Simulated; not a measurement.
# Electronic density of states of 1T-MgBr₂ trilayer

1T-MgBr₂ trilayer, with a = 3.810 Å in the plane. A PBEsol calculation by the program (a plane-wave cutoff of 420 eV and 12 × 12 × 1 k-points). The curves are smoothed (Gaussian, σ = 0.1 eV). Zero is the top of the valence band. Much of the empty weight without a curve is what the projection leaves unassigned; the run counts them as Mg 3p, though other empty shells have a part in them.

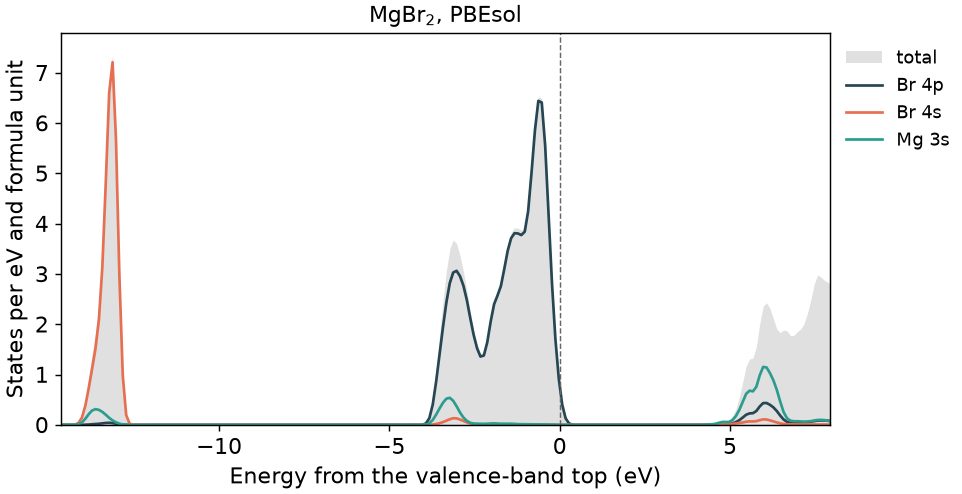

At the top of the valence band, within 1 eV of its edge, the states are Br 4p alone. The gap is 4.5 eV wide. Two groups of filled states stand apart in the plot, 9.0 eV from each other: 12 electrons per formula unit between −3.8 and 0.0 eV (Br 4p leads) and 4 electrons per formula unit between −14.0 and −12.8 eV (Br 4s leads). The tallest filled peak in the plot stands near −13.1 eV and is nearly all Br 4s (97 %).

PBEsol as a rule gives too small a gap.

Run time: 16 s on 4 threads of Arm Neoverse V2, shared host (SCF, states at listed k-points, fields at the nuclei and DOS, PBEsol, MgBr2, 9 atoms, k-mesh 12×12×1, cutoff 420 eV).
